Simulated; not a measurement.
Geometry relaxation, with input and output: GdB2C2 (part 1 of 3)

GdB2C2 (P4/mbm, 10 atoms in the cell), computed with DFT PBE, scalar-relativistic, plane waves, PAW, spin-polarised.

The structure derives from a Materials Project entry. Figures and captions count atoms from 1; the log counts them from 0 in places.

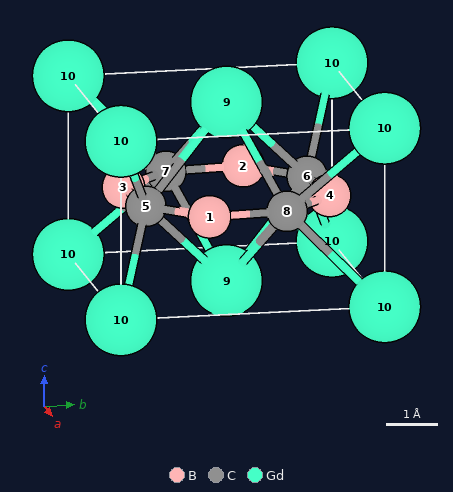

The structure as given in the input (ball-and-stick view of the cell of the calculation, seen slightly off an axis; atoms are numbered from 1 in the order of the input). An atom can appear more than once, as a periodic image.

**Input file**
```yaml
crystal:
  lattice:
    - [5.36533895, 0.0, 0.0]
    - [0.0, 5.36533895, 0.0]
    - [0.0, 0.0, 3.6773551]
  atoms:
    - { symbol: B, position: [0.86332442, 0.36332442, 0.5] }
    - { symbol: B, position: [0.13667558, 0.63667558, 0.5] }
    - { symbol: B, position: [0.36332442, 0.13667558, 0.5] }
    - { symbol: B, position: [0.63667558, 0.86332442, 0.5] }
    - { symbol: C, position: [0.66201525, 0.16201525, 0.5] }
    - { symbol: C, position: [0.33798475, 0.83798475, 0.5] }
    - { symbol: C, position: [0.16201525, 0.33798475, 0.5] }
    - { symbol: C, position: [0.83798475, 0.66201525, 0.5] }
    - { symbol: Gd, position: [0.5, 0.5, 0.0], spin: 7.55 }
    - { symbol: Gd, position: [0.0, 0.0, 0.0], spin: 7.55 }
basis:
  ecutwfc: 420
kpoints:
  mp_grid: { grid: [6, 6, 8] }
hamiltonian:
  xc: pbe
scf:
  occupations: { method: gaussian, width: 0.05 }
  lower_state_search: "off"
output:
  forces: true
  stress: true
  eigenvalues: true
  populations: true
  hubbard: { sites: [{ species: Gd, l: f }] }
  write_density: true
  write_potential: true
  elf: true
  volumetric_format: npy
magnetization:
  spin_polarized: true
relax:
  adjacent_minimum: "off"
  f_tol: 0.005
  max_steps: 80
  cell: { stress_tol: 0.05 }
```

Launched with:
```bash
dft run input.yaml --threads 8 --pin off --max-ram 14336MiB --backend cpu --events-out ev --progress --plain --runs-dir out
```

**What the program printed**
```
Gd: projections on atomic orbitals take those of the free atom [Kr 4d10] 4f7 5s2 5p6 5d1 6s2, of charge +0.00 (hamiltonian.pseudopotentials.projection_atoms); the dataset's partial waves leave at most 2.5e-4 of an orbital's norm unspanned inside its sphere
Engine: dft, aarch64-unknown-linux-gnu
Pseudopotentials: kind: paw
Pseudopotential: B, paw, valence charge 3, recommended cutoff 420 eV (normal), B.paw
Pseudopotential: C, paw, valence charge 4, recommended cutoff 420 eV (normal), C.paw
Pseudopotential: Gd, paw, valence charge 18, recommended cutoff 420 eV (normal), Gd.paw
Functional definition: PBE
  parameter kappa = 0.804
  parameter beta = 0.06672455060314922
  exchange = pbe_x(kappa = kappa, mu = beta*pi^2/3)
  correlation = pbe_c(beta = beta)
Crystal: 10 atoms, lattice volume = 105.860 Å³
Basis set: ecut = 420 eV, 2045 PW (Γ), exchange–correlation on 72×72×50 points (8 copies of the dense FFT grid, shifted against one another)
Bands: 50, of which v1, the nominal top of the filled ones, is band 32 counted from 1 (31 counted from 0)
Symmetry: 16 space group operations
Space group: P4/mbm (ITA 127), of the structure as read, at distance tolerance 4.7e-5 Å
Magnetic group: BNS 127.387 (UNI 1047), of the structure as read, at distance tolerance 4.7e-5 Å
k-points: 50 of 288
Non-local potential: B, projectors of the file, l = 0: 2, l = 1: 2, l = 2: 1
Non-local potential: C, projectors of the file, l = 0: 2, l = 1: 2, l = 2: 1
Non-local potential: Gd, projectors of the file, l = 0: 3, l = 1: 2, l = 2: 2, l = 3: 3
PAW form: soft (Blöchl's): semilocal exchange-correlation on the pseudo side does not see the compensation charge
PAW one-centre angular grid: B, 110 points (default); XC on 64 Gauss nodes
PAW one-centre angular grid: C, 110 points (default); XC on 64 Gauss nodes
PAW one-centre angular grid: Gd, 590 points (default); XC on 64 Gauss nodes
Initial density: superposition of atomic densities (chi_scale 0.1, normalization cell, long waves kept (reshape's long-wave potential 0.00 eV rms))
Starting moments: Σ|m| = 15.1 μB on 2 of 10 sites
Initial wavefunctions: pseudopotential atomic-orbital guess
Functional: x = pbe(κ = 0.804, μ = 0.2195149727645171), c = pbe(β = 0.06672455060314922)
SCF iter   1: F=—  HF=-20293.098950 eV  |F-HF|=—  |Δ(HF+E_count)|=         —  Δρ=2.00e-1 (↑1.82e-1 ↓2.00e-1)  dr2=9.06e0  dr2_m=3.37e1  M=14.139 μB ∫|m|=14.420 μB  β_m=1.00  ethr=3.10e-3  ⟨swp⟩=6.5  Hψ=20876  notcnv=0  defer=6
preconditioner: auto → Kerker (q_TF=auto, 2.509 Å⁻¹)  [metal: Δε(μ)=0.014 eV  Ē_g=11.908 eV  σ=0.050 eV  W_gap=0.16  n_scr=30 (ndim 8)  ℏωp=28.0 eV  f_vac=0.000  D(μ)=3.18/eV (n_scr^D=18)]
spin=Collinear: Kerker preconditioning applied to the charge; magnetization (m = ρ↑ − ρ↓) channel mixes plain (no charge-response kernel on spin).
SCF iter   2: F=—  HF=-20286.528412 eV  |F-HF|=—  |Δ(HF+E_count)|=    6.57e0  Δρ=3.26e-2 (↑3.26e-2 ↓3.01e-2)  dr2=4.64e0  dr2_m=5.36e-2  M=13.352 μB ∫|m|=13.615 μB  β_m=0.30  ethr=3.10e-3  ⟨swp⟩=2.3  Hψ=10260  notcnv=0  defer=658
SCF iter   3: F=—  HF=-20291.769157 eV  |F-HF|=—  |Δ(HF+E_count)|=    5.24e0  Δρ=3.64e-2 (↑1.40e-2 ↓3.64e-2)  dr2=2.51e0  dr2_m=1.89e-1  M=14.119 μB ∫|m|=14.324 μB  β_m=1.00  ethr=3.10e-3  ⟨swp⟩=2.9  Hψ=10051  notcnv=0  defer=683
SCF iter   4: F=—  HF=-20293.418640 eV  |F-HF|=—  |Δ(HF+E_count)|=    1.65e0  Δρ=1.47e-2 (↑1.39e-2 ↓1.47e-2)  dr2=7.92e-1  dr2_m=5.99e-4  M=14.042 μB ∫|m|=14.225 μB  β_m=0.30  ethr=3.10e-3  ⟨swp⟩=2.9  Hψ=9103  notcnv=0  defer=642
SCF iter   5: F=—  HF=-20295.111070 eV  |F-HF|=—  |Δ(HF+E_count)|=    1.69e0  Δρ=2.81e-2 (↑7.47e-3 ↓2.81e-2)  dr2=1.11e0  dr2_m=1.34e-1  M=13.394 μB ∫|m|=13.581 μB  β_m=0.30  ethr=1.24e-3  ⟨swp⟩=3.7  Hψ=10546  notcnv=0  defer=642
SCF iter   6: F=—  HF=-20295.691741 eV  |F-HF|=—  |Δ(HF+E_count)|=   5.81e-1  Δρ=9.74e-3 (↑6.79e-3 ↓9.74e-3)  dr2=3.34e-2  dr2_m=6.16e-2  M=13.937 μB ∫|m|=14.079 μB  β_m=1.00  ethr=1.24e-3  ⟨swp⟩=2.7  Hψ=8702  notcnv=0  defer=673
SCF iter   7: F=—  HF=-20295.928278 eV  |F-HF|=—  |Δ(HF+E_count)|=   2.37e-1  Δρ=2.33e-3 (↑1.88e-3 ↓2.33e-3)  dr2=1.88e-2  dr2_m=1.49e-4  M=13.943 μB ∫|m|=14.076 μB  β_m=1.00  ethr=5.23e-5  ⟨swp⟩=2.2  Hψ=6640  notcnv=0  defer=672
SCF iter   8: F=—  HF=-20296.125782 eV  |F-HF|=—  |Δ(HF+E_count)|=   1.98e-1  Δρ=7.00e-4 (↑7.00e-4 ↓6.18e-4)  dr2=6.04e-4  dr2_m=1.99e-4  M=13.928 μB ∫|m|=14.058 μB  β_m=0.30  ethr=2.94e-5  ⟨swp⟩=2.1  Hψ=8466  notcnv=0  defer=674
Mixer restart at iter 8: flushing history
spin-set hold released at iteration 8 (site moments contracting): the magnetisation degrees of freedom join the quasi-Newton model from the next iteration; the mixer history was flushed
SCF iter   9: F=—  HF=-20296.228161 eV  |F-HF|=—  |Δ(HF+E_count)|=   1.02e-1  Δρ=7.57e-4 (↑3.85e-4 ↓7.57e-4)  dr2=3.85e-4  dr2_m=1.74e-4  M=13.927 μB ∫|m|=14.055 μB  β_m=0.65  ethr=9.43e-7  ⟨swp⟩=2.0  Hψ=7636  notcnv=0  defer=670
SCF iter  10: F=—  HF=-20296.338188 eV  |F-HF|=—  |Δ(HF+E_count)|=   1.10e-1  Δρ=2.87e-3 (↑1.31e-3 ↓2.87e-3)  dr2=1.64e-2  dr2_m=8.14e-4  M=13.980 μB ∫|m|=14.107 μB  β_m=0.49  ethr=6.01e-7  ⟨swp⟩=3.1  Hψ=11143  notcnv=0  defer=657
SCF iter  11: F=—  HF=-20296.333209 eV  |F-HF|=—  |Δ(HF+E_count)|=   4.98e-3  Δρ=4.97e-4 (↑1.86e-4 ↓4.97e-4)  dr2=3.93e-4  dr2_m=5.05e-5  M=13.952 μB ∫|m|=14.077 μB  β_m=0.75  ethr=6.01e-7  ⟨swp⟩=2.8  Hψ=9507  notcnv=0  defer=657
SCF iter  12: F=—  HF=-20296.333178 eV  |F-HF|=—  |Δ(HF+E_count)|=   3.15e-5  Δρ=2.07e-4 (↑1.30e-4 ↓2.07e-4)  dr2=1.20e-4  dr2_m=3.59e-6  M=13.953 μB ∫|m|=14.078 μB  β_m=0.85  ethr=6.01e-7  ⟨swp⟩=1.8  Hψ=4520  notcnv=0  defer=657
SCF iter  13: F=—  HF=-20296.333160 eV  |F-HF|=—  |Δ(HF+E_count)|=   1.74e-5  Δρ=5.33e-5 (↑2.75e-5 ↓5.33e-5)  dr2=3.08e-6  dr2_m=9.67e-7  M=13.951 μB ∫|m|=14.076 μB  β_m=0.93  ethr=1.88e-7  ⟨swp⟩=2.6  Hψ=7380  notcnv=0  defer=657
SCF iter  14: F=—  HF=-20296.333223 eV  |F-HF|=—  |Δ(HF+E_count)|=   6.23e-5  Δρ=2.34e-5 (↑1.17e-5 ↓2.34e-5)  dr2=1.30e-6  dr2_m=5.00e-8  M=13.951 μB ∫|m|=14.075 μB  β_m=0.96  ethr=4.82e-9  ⟨swp⟩=2.0  Hψ=7827  notcnv=0  defer=659
SCF iter  15: F=—  HF=-20296.333223 eV  |F-HF|=—  |Δ(HF+E_count)|=   3.00e-8  Δρ=7.40e-6 (↑3.98e-6 ↓7.40e-6)  dr2=1.22e-7  dr2_m=1.35e-8  M=13.951 μB ∫|m|=14.076 μB  β_m=0.98  ethr=2.03e-9  ⟨swp⟩=2.3  Hψ=6488  notcnv=0  defer=659
SCF iter  16: F=-20296.333223 eV  HF=-20296.333223 eV  |F-HF|=1.71e-8  |Δ(HF+E_count)|=   2.31e-8  Δρ=3.22e-6 (↑1.67e-6 ↓3.22e-6)  dr2=2.67e-8  dr2_m=1.04e-9  M=13.951 μB ∫|m|=14.076 μB  ethr=1.56e-10  ⟨swp⟩=16.9  Hψ=36085  notcnv=0
SCF 1 converged in 16 iterations: F = -20296.333223 eV  dr2 = 2.67e-8
  greatest PAW one-centre occupation: 0.999 electrons in one spin orbital (limit 2), on the Gd atom at site 9 (counted from 0), in its partial waves of l = 0
relax step   1: F+E_penalty+E_count = -20296.33322253 eV  Δ(F+E_penalty+E_count) = +0.000e0 eV  max|allowed force component| = 4.808e-2 eV/Å  Δτ_max = 0.0000 Å  P = -0.774 GPa  Ω = 105.860 Å³  (16 SCF iters, dr2 threshold 1.00e-7 eV, accepted)
Crystal: 10 atoms, lattice volume = 105.272 Å³
Basis set: ecut = 420 eV, 2029 PW (Γ), exchange–correlation on 72×72×50 points (8 copies of the dense FFT grid, shifted against one another)
Initial density: handed on by an earlier stage of this run
Starting moments: Σ|m| = 15.1 μB on 2 of 10 sites; this step starts from the density that it was given
Initial wavefunctions: those handed on with the density
iter 1 solved again at ethr=3.51e-6 eV; its pass at ethr=3.10e-3 eV (dr2=2.25e-3 eV) is discarded
SCF iter   1: F=—  HF=-20296.335623 eV  |F-HF|=—  |Δ(HF+E_count)|=         —  Δρ=1.49e-3 (↑7.27e-4 ↓1.49e-3)  dr2=2.13e-3  dr2_m=9.40e-4  M=13.966 μB ∫|m|=14.090 μB  β_m=0.30  ethr=3.51e-6  ⟨swp⟩=2.2  Hψ=21097  notcnv=0
preconditioner: auto → Kerker (q_TF=auto, 2.511 Å⁻¹)  [metal: Δε(μ)=0.017 eV  Ē_g=11.981 eV  σ=0.050 eV  W_gap=0.18  n_scr=30 (ndim 8)  ℏωp=28.0 eV  f_vac=0.000  D(μ)=2.37/eV (n_scr^D=10)]
spin=Collinear: Kerker preconditioning applied to the charge; magnetization (m = ρ↑ − ρ↓) channel mixes plain (no charge-response kernel on spin).
SCF iter   2: F=—  HF=-20296.335427 eV  |F-HF|=—  |Δ(HF+E_count)|=   1.96e-4  Δρ=7.44e-4 (↑6.17e-4 ↓7.44e-4)  dr2=5.26e-4  dr2_m=3.73e-4  M=13.958 μB ∫|m|=14.082 μB  β_m=0.41  ethr=3.33e-6  ⟨swp⟩=2.1  Hψ=6435  notcnv=0
SCF iter   3: F=—  HF=-20296.335436 eV  |F-HF|=—  |Δ(HF+E_count)|=   9.25e-6  Δρ=4.33e-4 (↑2.72e-4 ↓4.33e-4)  dr2=2.16e-4  dr2_m=9.43e-5  M=13.957 μB ∫|m|=14.081 μB  β_m=0.46  ethr=8.22e-7  ⟨swp⟩=2.5  Hψ=8026  notcnv=0
SCF iter   4: F=—  HF=-20296.335433 eV  |F-HF|=—  |Δ(HF+E_count)|=   3.33e-6  Δρ=8.04e-5 (↑6.40e-5 ↓8.04e-5)  dr2=2.60e-5  dr2_m=1.50e-6  M=13.953 μB ∫|m|=14.077 μB  β_m=0.73  ethr=3.38e-7  ⟨swp⟩=2.4  Hψ=8114  notcnv=0
SCF iter   5: F=—  HF=-20296.335432 eV  |F-HF|=—  |Δ(HF+E_count)|=   5.68e-8  Δρ=1.78e-5 (↑1.78e-5 ↓1.59e-5)  dr2=2.50e-6  dr2_m=2.36e-8  M=13.952 μB ∫|m|=14.075 μB  β_m=0.79  ethr=4.07e-8  ⟨swp⟩=2.2  Hψ=7918  notcnv=0
SCF iter   6: F=-20296.335433 eV  HF=-20296.335433 eV  |F-HF|=9.78e-8  |Δ(HF+E_count)|=   4.85e-8  Δρ=9.37e-6 (↑8.09e-6 ↓9.37e-6)  dr2=4.81e-7  dr2_m=1.44e-8  M=13.952 μB ∫|m|=14.075 μB  ethr=1.56e-9  ⟨swp⟩=11.2  Hψ=34385  notcnv=0
SCF 2 converged in 6 iterations: F = -20296.335433 eV  dr2 = 4.81e-7
relax step   2: F+E_penalty+E_count = -20296.33543264 eV  Δ(F+E_penalty+E_count) = -2.210e-3 eV  max|allowed force component| = 1.242e-2 eV/Å  Δτ_max = 0.0025 Å  P = +0.101 GPa  Ω = 105.272 Å³  energy of the carried Pulay correction = +1.180e-3 eV  (6 SCF iters, dr2 threshold 1.00e-6 eV, accepted)
Crystal: 10 atoms, lattice volume = 105.476 Å³
iter 1 solved again at ethr=2.08e-7 eV; its pass at ethr=3.10e-3 eV (dr2=1.33e-4 eV) is discarded
SCF iter   1: F=—  HF=-20296.335458 eV  |F-HF|=—  |Δ(HF+E_count)|=         —  Δρ=6.49e-4 (↑4.56e-4 ↓6.49e-4)  dr2=1.40e-4  dr2_m=2.56e-4  M=13.947 μB ∫|m|=14.071 μB  β_m=0.30  ethr=2.08e-7  ⟨swp⟩=3.0  Hψ=23518  notcnv=0
preconditioner: auto → Kerker (q_TF=auto, 2.510 Å⁻¹)  [metal: Δε(μ)=0.003 eV  Ē_g=11.966 eV  σ=0.050 eV  W_gap=0.03  n_scr=30 (ndim 8)  ℏωp=28.0 eV  f_vac=0.000  D(μ)=2.16/eV (n_scr^D=10)]
spin=Collinear: Kerker preconditioning applied to the charge; magnetization (m = ρ↑ − ρ↓) channel mixes plain (no charge-response kernel on spin).
SCF iter   2: F=—  HF=-20296.335496 eV  |F-HF|=—  |Δ(HF+E_count)|=   3.86e-5  Δρ=4.16e-4 (↑3.45e-4 ↓4.16e-4)  dr2=5.06e-5  dr2_m=1.26e-4  M=13.949 μB ∫|m|=14.073 μB  β_m=0.51  ethr=2.08e-7  ⟨swp⟩=1.5  Hψ=6528  notcnv=0
SCF iter   3: F=—  HF=-20296.335560 eV  |F-HF|=—  |Δ(HF+E_count)|=   6.34e-5  Δρ=2.12e-4 (↑1.08e-4 ↓2.12e-4)  dr2=3.68e-5  dr2_m=1.77e-5  M=13.949 μB ∫|m|=14.073 μB  β_m=0.48  ethr=7.91e-8  ⟨swp⟩=2.0  Hψ=8086  notcnv=0
SCF iter   4: F=—  HF=-20296.335558 eV  |F-HF|=—  |Δ(HF+E_count)|=   1.86e-6  Δρ=2.64e-5 (↑1.81e-5 ↓2.64e-5)  dr2=3.21e-6  dr2_m=1.29e-7  M=13.951 μB ∫|m|=14.075 μB  β_m=0.74  ethr=5.75e-8  ⟨swp⟩=2.2  Hψ=7613  notcnv=0
SCF iter   5: F=-20296.335558 eV  HF=-20296.335558 eV  |F-HF|=1.32e-7  |Δ(HF+E_count)|=   9.25e-8  Δρ=7.91e-6 (↑7.32e-6 ↓7.91e-6)  dr2=4.07e-7  dr2_m=4.94e-9  M=13.951 μB ∫|m|=14.076 μB  ethr=1.14e-9  ⟨swp⟩=8.4  Hψ=33381  notcnv=0
SCF 3 converged in 5 iterations: F = -20296.335558 eV  dr2 = 4.07e-7
relax step   3: F+E_penalty+E_count = -20296.33555773 eV  Δ(F+E_penalty+E_count) = -1.251e-4 eV  max|allowed force component| = 7.536e-3 eV/Å  Δτ_max = 0.0006 Å  P = +0.071 GPa  Ω = 105.476 Å³  energy of the carried Pulay correction = +7.703e-4 eV  (5 SCF iters, dr2 threshold 7.29e-7 eV, accepted)
Crystal: 10 atoms, lattice volume = 105.488 Å³
iter 1 solved again at ethr=8.44e-9 eV; its pass at ethr=3.10e-3 eV (dr2=5.40e-6 eV) is discarded
```

Run time: the PBE cell relaxation behind this (10 atoms in its input) needed 36 s (wall time) on 8 threads of Arm Neoverse V1, with a peak memory of 0.86 GiB. The host was shared, so the time is rough. The program was a development build.
